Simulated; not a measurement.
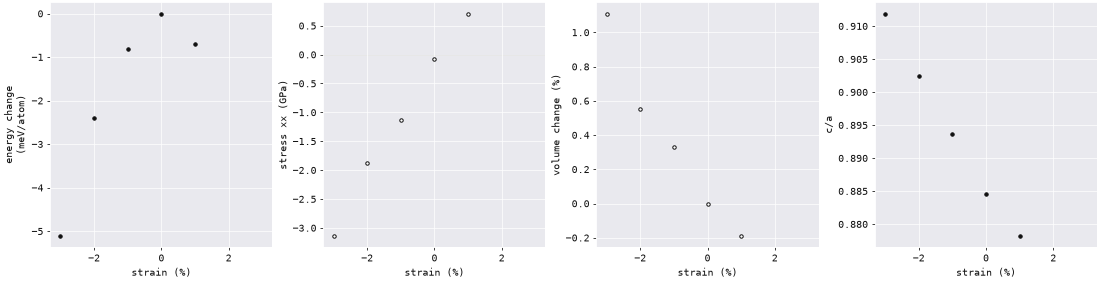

The figure shows the energy change, stress xx, volume change and c/a against strain for ScSi₂, space group P6/mmm (No. 191).

Structure:
```xyz
3
Lattice="4.0081 0.0000 0.0000 -2.0040 3.4711 0.0000 0.0000 0.0000 3.5457" Properties=species:S:1:pos:R:3 pbc="T T T"
Sc    0.0000    0.0000    0.0000
Si    0.0000    2.3141    1.7728
Si    2.0040    1.1570    1.7728
```

Computed with an electronic-structure code: energy, stress and cell of a relaxed crystal along a series of strains, atoms and what the cell freedom names relaxed within the symmetry; stress is positive in compression; plane waves with PAW datasets, Γ-centred k mesh; energies extrapolated to zero smearing. Level: PBEsol, no spin polarisation.

wave cutoff 420 eV; k mesh 18×18×14; occupations Gaussian; smearing width 0.1 eV; strain kind uniaxial along a; cell freedom lengths b and c free, angles held.

The points at strain 2 % and 3 % are left out of the plot. What values does the calculation give there?

```csv
strain (%),energy change (meV/atom),stress xx (GPa),volume change (%),c/a
2,-1.38,1.04,-0.20,0.8710
3,-3.00,1.79,-0.19,0.8654
```

Note: given cell holds a small stress on this mesh; given cell is unstable to this strain.

Wall time of the runs with 3 atoms in the input: PBEsol single point, 20 s on one thread of Arm Neoverse N1; PBEsol cell relaxation (6 runs), 3.5 to 6.1 min each on one thread of Arm Neoverse V2. This isn't a like-for-like benchmark. The hosts were shared with other jobs. The program was a development build.
